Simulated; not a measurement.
C: geometry relaxation (part 1 of 2)

System: C (8 atoms in the cell).
Method: DFT PBEsol+D3(BJ), scalar-relativistic, plane waves, PAW, PAW set soft_1, no spin polarisation.

The structure derives from an entry of the Crystallography Open Database.

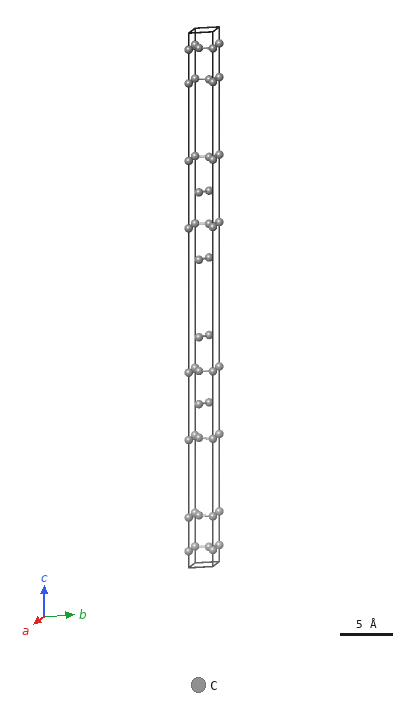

The starting structure (ball-and-stick view of the cell 3 times as large as that of the calculation, set on its symmetry axes, seen slightly off an axis). An atom can appear more than once, as a periodic image. Near neighbours in the periodic cell (some may lie outside the picture): C has 3 C at 1.42 Å.

**Input**
```yaml
crystal:
  lattice:
    - [1.2299994602, 0.7101405194, 17.83333]
    - [-1.2299994602, 0.7101405194, 17.83333]
    - [0.0, -1.4202810389, 17.83333]
  atoms:
    - { symbol: C, position: [0.239, 0.239, 0.239] }
    - { symbol: C, position: [0.761, 0.761, 0.761] }
    - { symbol: C, position: [0.094, 0.094, 0.094] }
    - { symbol: C, position: [0.906, 0.906, 0.906] }
    - { symbol: C, position: [0.031, 0.031, 0.031] }
    - { symbol: C, position: [0.969, 0.969, 0.969] }
    - { symbol: C, position: [0.365, 0.365, 0.365] }
    - { symbol: C, position: [0.635, 0.635, 0.635] }
basis:
  ecutwfc: 520.0
kpoints:
  mp_grid: { grid: [9, 9, 9] }
hamiltonian:
  xc: pbesol
  pseudopotentials: { kind: paw, paw: { folder: soft_1 } }
  dispersion: d3bj
scf:
  occupations: { method: gaussian, width: 0.1 }
output:
  forces: true
  stress: true
  eigenvalues: true
relax:
  adjacent_minimum: "off"
  f_tol: 0.05
  max_steps: 80
  cell: { stress_tol: 0.5 }
```

Run on 2 threads of Arm Neoverse V1, 24 GiB of memory available, shared host.

Launched with:
```bash
dft run input.yaml --threads 2 --pin off --max-ram 4096MiB --backend cpu --events-out ev --progress --plain --runs-dir out
```

**What the program printed**
```
Warning: [file] the record states the generating functional pbe (its physics header spells it `PBE`), which answers neither for hamiltonian.xc's functional nor for the pbesol family's — results may be inconsistent (PPs are generated against a specific XC)
basis.fft_grid_basis auto: the FFT boxes are laid along the combinations [[1, 0, -1], [0, 1, -1], [0, 0, 1]] of the cell's own vectors, 2.460, 2.460 and 17.890 Å long. The dense box has 20×20×135 points. Along the cell's own vectors, as sized, it would have 135×135×135, 45.56 times as many. Of the 12 symmetry operations that the crystal satisfies within crystal.symmetry.tolerance (time reversal apart; of a slab, those that keep its plane) the dense box along the cell's own vectors carries 12, and the one as laid loses 8 of those. basis.fft_grid_basis: typed keeps the cell's own vectors: state it where this run's energies or levels are differenced outside the engine with another run's, or held beside a run that keeps those vectors.
Engine: dft, aarch64-unknown-linux-gnu
Pseudopotentials: kind: paw
Pseudopotential: C, paw, valence charge 4, recommended cutoff 420 eV (normal), [file]
Functional definition: PBEsol
  exchange = pbesol_x
  correlation = pbesol_c
Crystal: 8 atoms, lattice volume = 93.462 Å³
Basis set: ecut = 520 eV, 2539 PW (Γ), FFT grids on a1−a3, a2−a3, a3, exchange–correlation on 40×40×270 points (8 copies of the dense FFT grid, shifted against one another)
Bands: 24, of which v1, the nominal top of the filled ones, is band 16 counted from 1 (15 counted from 0)
Symmetry: 12 space group operations
Space group: R-3m (ITA 166), of the structure as read, at distance tolerance 4.5e-5 Å
k-points: 85 of 729
Non-local potential: C, projectors of the file, l = 0: 2, l = 1: 2, l = 2: 1
PAW form: soft (Blöchl's): semilocal exchange-correlation on the pseudo side does not see the compensation charge
PAW frozen core: C, regenerated for the run's functional, and the local potential with it (the file was generated under x = pbe(κ = 0.804, μ = 0.2195149727645171), c = pbe(β = 0.06672455060314922))
PAW one-centre angular grid: C, 110 points (default); XC on 64 Gauss nodes
Initial density: superposition of atomic densities (chi_scale 0.1, normalization cell)
Initial wavefunctions: pseudopotential atomic-orbital guess
Functional: x = pbesol(κ = 0.804, μ = 0.12345679012345678), c = pbesol(β = 0.046)
SCF iter   1: F=—  HF=-1978.540822 eV  |F-HF|=—  |Δ(HF+E_count)|=         —  Δρ=1.11e-1  dr2=9.86e0  ethr=3.10e-3  ⟨swp⟩=7.1  Hψ=11107  notcnv=0
preconditioner: auto → LDOS  [metal: Δε(μ)=0.049 eV  Ē_g=16.355 eV  σ=0.100 eV  W_gap=0.27  n_scr=12 (ndim 8)  ℏωp=21.7 eV  f_vac=0.237  D(μ)=1.11/eV (n_scr^D=8)  β→1.0]
SCF iter   2: F=—  HF=-1974.527287 eV  |F-HF|=—  |Δ(HF+E_count)|=    4.01e0  Δρ=3.91e-2  dr2=1.08e0  ethr=3.10e-3  ⟨swp⟩=3.9  Hψ=5959  notcnv=0  defer=293
SCF iter   3: F=—  HF=-1974.254694 eV  |F-HF|=—  |Δ(HF+E_count)|=   2.73e-1  Δρ=1.28e-2  dr2=1.65e-1  ethr=3.10e-3  ⟨swp⟩=2.7  Hψ=4340  notcnv=0  defer=305
SCF iter   4: F=—  HF=-1974.220584 eV  |F-HF|=—  |Δ(HF+E_count)|=   3.41e-2  Δρ=2.01e-3  dr2=2.90e-3  ethr=5.14e-4  ⟨swp⟩=2.2  Hψ=3445  notcnv=0  defer=305
SCF iter   5: F=—  HF=-1974.223175 eV  |F-HF|=—  |Δ(HF+E_count)|=   2.59e-3  Δρ=1.34e-3  dr2=2.25e-3  ethr=9.05e-6  ⟨swp⟩=2.0  Hψ=3340  notcnv=0  defer=305
SCF iter   6: F=—  HF=-1974.222899 eV  |F-HF|=—  |Δ(HF+E_count)|=   2.76e-4  Δρ=2.41e-4  dr2=2.70e-5  ethr=7.03e-6  ⟨swp⟩=2.7  Hψ=3291  notcnv=0  defer=303
SCF iter   7: F=—  HF=-1974.222949 eV  |F-HF|=—  |Δ(HF+E_count)|=   4.99e-5  Δρ=4.26e-5  dr2=3.87e-6  ethr=8.43e-8  ⟨swp⟩=2.6  Hψ=3342  notcnv=0  defer=303
SCF iter   8: F=—  HF=-1974.222949 eV  |F-HF|=—  |Δ(HF+E_count)|=   3.45e-7  Δρ=1.42e-5  dr2=2.29e-7  ethr=1.21e-8  ⟨swp⟩=2.0  Hψ=2445  notcnv=0  defer=303
SCF iter   9: F=-1974.222949 eV  HF=-1974.222949 eV  |F-HF|=3.89e-9  |Δ(HF+E_count)|=   4.27e-8  Δρ=2.65e-6  dr2=6.85e-9  ethr=3.13e-10  ⟨swp⟩=16.2  Hψ=13834  notcnv=0
SCF 1 converged in 9 iterations: F = -1974.222949 eV  dr2 = 6.85e-9
  greatest PAW one-centre occupation: 0.673 electrons in one spin orbital (limit 2), on the C atom at site 5 (counted from 0), in its partial waves of l = 0
relax step   1: F+E_penalty+E_count = -1974.22294880 eV  Δ(F+E_penalty+E_count) = +0.000e0 eV  max|allowed force component| = 6.043e-1 eV/Å  Δτ_max = 0.0000 Å  P = -0.599 GPa  Ω = 93.462 Å³  (9 SCF iters, dr2 threshold 1.00e-7 eV, accepted)
Crystal: 8 atoms, lattice volume = 92.110 Å³
Basis set: ecut = 520 eV, 2477 PW (Γ), FFT grids on a1−a3, a2−a3, a3, exchange–correlation on 40×40×270 points (8 copies of the dense FFT grid, shifted against one another)
Initial density: handed on by an earlier stage of this run
Initial wavefunctions: those handed on with the density
iter 1 solved again at ethr=1.44e-3 eV; its pass at ethr=3.10e-3 eV (dr2=4.60e-1 eV) is discarded
SCF iter   1: F=—  HF=-1974.393423 eV  |F-HF|=—  |Δ(HF+E_count)|=         —  Δρ=2.40e-2  dr2=4.71e-1  ethr=1.44e-3  ⟨swp⟩=1.0  Hψ=13360  notcnv=0
preconditioner: auto → LDOS  [metal: Δε(μ)=0.025 eV  Ē_g=15.528 eV  σ=0.100 eV  W_gap=0.14  n_scr=12 (ndim 8)  ℏωp=21.9 eV  f_vac=0.265  D(μ)=1.10/eV (n_scr^D=8)  β→1.0]
SCF iter   2: F=—  HF=-1974.360618 eV  |F-HF|=—  |Δ(HF+E_count)|=   3.28e-2  Δρ=1.29e-2  dr2=3.95e-1  ethr=1.44e-3  ⟨swp⟩=3.6  Hψ=5652  notcnv=0  defer=122
SCF iter   3: F=—  HF=-1974.246569 eV  |F-HF|=—  |Δ(HF+E_count)|=   1.14e-1  Δρ=1.33e-3  dr2=8.65e-4  ethr=1.24e-3  ⟨swp⟩=2.7  Hψ=3504  notcnv=0  defer=176
SCF iter   4: F=—  HF=-1974.246622 eV  |F-HF|=—  |Δ(HF+E_count)|=   5.32e-5  Δρ=5.45e-4  dr2=2.45e-4  ethr=2.70e-6  ⟨swp⟩=2.3  Hψ=3548  notcnv=0  defer=174
SCF iter   5: F=—  HF=-1974.246570 eV  |F-HF|=—  |Δ(HF+E_count)|=   5.27e-5  Δρ=1.51e-4  dr2=4.46e-5  ethr=7.67e-7  ⟨swp⟩=2.0  Hψ=3243  notcnv=0  defer=177
SCF iter   6: F=—  HF=-1974.246568 eV  |F-HF|=—  |Δ(HF+E_count)|=   1.55e-6  Δρ=3.94e-5  dr2=1.16e-6  ethr=1.39e-7  ⟨swp⟩=2.5  Hψ=3078  notcnv=0  defer=177
SCF iter   7: F=-1974.246569 eV  HF=-1974.246569 eV  |F-HF|=1.40e-7  |Δ(HF+E_count)|=   5.94e-7  Δρ=1.32e-5  dr2=1.21e-7  ethr=2.50e-9  ⟨swp⟩=11.8  Hψ=11287  notcnv=0
the search or the solves at the SCF's close seem to have found levels that the self-consistency loop had missed (the run counts 1). By its estimate they hold under 1e-12 electrons; where the run keeps them, the occupations were computed again with them
SCF 2 converged in 7 iterations: F = -1974.246569 eV  dr2 = 1.21e-7
relax step   2: F+E_penalty+E_count = -1974.24656898 eV  Δ(F+E_penalty+E_count) = -2.362e-2 eV  max|allowed force component| = 1.522e-1 eV/Å  Δτ_max = 0.1224 Å  P = -0.312 GPa  Ω = 92.110 Å³  energy of the carried Pulay correction = +6.281e-5 eV  (7 SCF iters, dr2 threshold 8.00e-7 eV, accepted)
Crystal: 8 atoms, lattice volume = 92.232 Å³
Basis set: ecut = 520 eV, 2495 PW (Γ), FFT grids on a1−a3, a2−a3, a3, exchange–correlation on 40×40×270 points (8 copies of the dense FFT grid, shifted against one another)
iter 1 solved again at ethr=2.23e-3 eV; its pass at ethr=3.10e-3 eV (dr2=7.12e-1 eV) is discarded
SCF iter   1: F=—  HF=-1974.460197 eV  |F-HF|=—  |Δ(HF+E_count)|=         —  Δρ=2.91e-2  dr2=7.30e-1  ethr=2.23e-3  ⟨swp⟩=1.1  Hψ=12978  notcnv=0
preconditioner: auto → LDOS  [metal: Δε(μ)=0.058 eV  Ē_g=15.465 eV  σ=0.100 eV  W_gap=0.32  n_scr=12 (ndim 8)  ℏωp=21.9 eV  f_vac=0.251  D(μ)=1.08/eV (n_scr^D=8)  β→1.0]
SCF iter   2: F=—  HF=-1974.436051 eV  |F-HF|=—  |Δ(HF+E_count)|=   2.41e-2  Δρ=1.64e-2  dr2=6.79e-1  ethr=2.23e-3  ⟨swp⟩=3.8  Hψ=5520  notcnv=0  defer=88
SCF iter   3: F=—  HF=-1974.242782 eV  |F-HF|=—  |Δ(HF+E_count)|=   1.93e-1  Δρ=1.64e-3  dr2=1.02e-3  ethr=2.12e-3  ⟨swp⟩=2.5  Hψ=3682  notcnv=0  defer=211
SCF iter   4: F=—  HF=-1974.242932 eV  |F-HF|=—  |Δ(HF+E_count)|=   1.50e-4  Δρ=3.56e-4  dr2=1.48e-4  ethr=3.19e-6  ⟨swp⟩=2.2  Hψ=3399  notcnv=0  defer=218
SCF iter   5: F=—  HF=-1974.242924 eV  |F-HF|=—  |Δ(HF+E_count)|=   8.32e-6  Δρ=1.41e-4  dr2=1.71e-5  ethr=4.63e-7  ⟨swp⟩=2.2  Hψ=3098  notcnv=0  defer=222
SCF iter   6: F=—  HF=-1974.242924 eV  |F-HF|=—  |Δ(HF+E_count)|=   5.64e-7  Δρ=2.74e-5  dr2=8.05e-7  ethr=5.35e-8  ⟨swp⟩=2.6  Hψ=3314  notcnv=0  defer=222
SCF iter   7: F=-1974.242924 eV  HF=-1974.242924 eV  |F-HF|=2.08e-8  |Δ(HF+E_count)|=   2.83e-7  Δρ=9.96e-6  dr2=8.32e-8  ethr=2.50e-9  ⟨swp⟩=14.1  Hψ=11706  notcnv=0
SCF 3 converged in 7 iterations: F = -1974.242924 eV  dr2 = 8.32e-8
relax step   3: F+E_penalty+E_count = -1974.24292439 eV  Δ(F+E_penalty+E_count) = +3.645e-3 eV  max|allowed force component| = 1.781e-1 eV/Å  Δτ_max = 0.1132 Å  P = -0.284 GPa  Ω = 92.232 Å³  energy of the carried Pulay correction = +5.707e-5 eV  (7 SCF iters, dr2 threshold 8.00e-7 eV, rejected (line search))
Crystal: 8 atoms, lattice volume = 92.531 Å³
Basis set: ecut = 520 eV, 2501 PW (Γ), FFT grids on a1−a3, a2−a3, a3, exchange–correlation on 40×40×270 points (8 copies of the dense FFT grid, shifted against one another)
iter 1 solved again at ethr=1.04e-3 eV; its pass at ethr=3.10e-3 eV (dr2=3.33e-1 eV) is discarded
SCF iter   1: F=—  HF=-1974.352383 eV  |F-HF|=—  |Δ(HF+E_count)|=         —  Δρ=1.97e-2  dr2=3.39e-1  ethr=1.04e-3  ⟨swp⟩=1.2  Hψ=12604  notcnv=0  defer=1
preconditioner: auto → LDOS  [metal: Δε(μ)=0.032 eV  Ē_g=15.463 eV  σ=0.100 eV  W_gap=0.18  n_scr=12 (ndim 8)  ℏωp=21.8 eV  f_vac=0.258  D(μ)=1.09/eV (n_scr^D=8)  β→1.0]
SCF iter   2: F=—  HF=-1974.335026 eV  |F-HF|=—  |Δ(HF+E_count)|=   1.74e-2  Δρ=1.09e-2  dr2=2.87e-1  ethr=1.04e-3  ⟨swp⟩=3.8  Hψ=5191  notcnv=0  defer=39
SCF iter   3: F=—  HF=-1974.252596 eV  |F-HF|=—  |Δ(HF+E_count)|=   8.24e-2  Δρ=1.14e-3  dr2=6.02e-4  ethr=8.98e-4  ⟨swp⟩=2.7  Hψ=3538  notcnv=0  defer=95
SCF iter   4: F=—  HF=-1974.252564 eV  |F-HF|=—  |Δ(HF+E_count)|=   3.27e-5  Δρ=4.24e-4  dr2=2.82e-4  ethr=1.88e-6  ⟨swp⟩=2.1  Hψ=3547  notcnv=0  defer=88
SCF iter   5: F=—  HF=-1974.252514 eV  |F-HF|=—  |Δ(HF+E_count)|=   4.95e-5  Δρ=1.06e-4  dr2=7.90e-6  ethr=8.81e-7  ⟨swp⟩=2.2  Hψ=3066  notcnv=0  defer=88
SCF iter   6: F=—  HF=-1974.252515 eV  |F-HF|=—  |Δ(HF+E_count)|=   9.65e-7  Δρ=3.36e-5  dr2=9.37e-7  ethr=2.47e-8  ⟨swp⟩=2.0  Hψ=3054  notcnv=0  defer=88
SCF iter   7: F=—  HF=-1974.252516 eV  |F-HF|=—  |Δ(HF+E_count)|=   5.37e-7  Δρ=1.09e-5  dr2=8.19e-8  ethr=2.93e-9  ⟨swp⟩=2.3  Hψ=3133  notcnv=0  defer=88
SCF iter   8: F=—  HF=-1974.252516 eV  |F-HF|=—  |Δ(HF+E_count)|=   1.56e-8  Δρ=3.87e-6  dr2=1.09e-8  ethr=2.50e-11  ⟨swp⟩=11.9  Hψ=11561  notcnv=0
SCF iter   9: F=-1974.252516 eV  HF=-1974.252516 eV  |F-HF|=2.69e-10  |Δ(HF+E_count)|=   4.54e-9  Δρ=9.33e-7  dr2=4.90e-10  ethr=2.50e-11  ⟨swp⟩=5.7  Hψ=7791  notcnv=0
SCF 4 converged in 9 iterations: F = -1974.252516 eV  dr2 = 4.90e-10
relax step   4: F+E_penalty+E_count = -1974.25251553 eV  Δ(F+E_penalty+E_count) = -5.947e-3 eV  max|allowed force component| = 2.294e-2 eV/Å  Δτ_max = 0.0550 Å  P = -0.358 GPa  Ω = 92.531 Å³  energy of the carried Pulay correction = +4.313e-5 eV  (9 SCF iters, accepted)
Initial wavefunctions: pseudopotential atomic-orbital guess (no wavefunctions were taken with the density)
iter 1 solved again at ethr=1.57e-7 eV; its pass at ethr=3.10e-3 eV (dr2=5.04e-5 eV) is discarded
SCF iter   1: F=—  HF=-1974.252484 eV  |F-HF|=—  |Δ(HF+E_count)|=         —  Δρ=5.62e-6  dr2=3.25e-9  ethr=1.57e-7  ⟨swp⟩=3.5  Hψ=17025  notcnv=0
eigensolver tolerance schedule: the retry pair's looser diagonalisation over-reported the residual by 15480.43 of it (diagonalisation noise at 3.67 of the residual, at the tolerance the schedule requests for it); recorded, not acted on — ethr = c·dr2/N_el stays at c = 1.0e-1
preconditioner: auto → LDOS  [metal: Δε(μ)=0.022 eV  Ē_g=15.451 eV  σ=0.100 eV  W_gap=0.13  n_scr=12 (ndim 8)  ℏωp=21.8 eV  f_vac=0.258  D(μ)=1.10/eV (n_scr^D=8)  β→1.0]
SCF iter   2: F=—  HF=-1974.252482 eV  |F-HF|=—  |Δ(HF+E_count)|=   2.23e-6  Δρ=7.72e-7  dr2=1.09e-9  ethr=1.02e-11  ⟨swp⟩=12.0  Hψ=11933  notcnv=0
SCF iter   3: F=-1974.252482 eV  HF=-1974.252482 eV  |F-HF|=2.70e-10  |Δ(HF+E_count)|=  9.69e-11  Δρ=5.27e-7  dr2=3.39e-10  ethr=3.41e-12  ⟨swp⟩=2.1  Hψ=6818  notcnv=0
SCF 5 converged in 3 iterations: F = -1974.252482 eV  dr2 = 3.39e-10
relax step   5: F+E_penalty+E_count = -1974.25248218 eV  Δ(F+E_penalty+E_count) = +3.335e-5 eV  max|allowed force component| = 2.295e-2 eV/Å  Δτ_max = 0.0000 Å  P = -0.357 GPa  Ω = 92.531 Å³  stress off target by 4.83e-1 GPa  SCF on the basis re-selected at this cell (its energy is not comparable with the rows above)  (3 SCF iters)
```

The PBEsol+D3(BJ) cell relaxation behind this (8 atoms in its input) took 51 s of wall time on 2 threads of Arm Neoverse V1. The machine was shared with other jobs. The program was a development build.
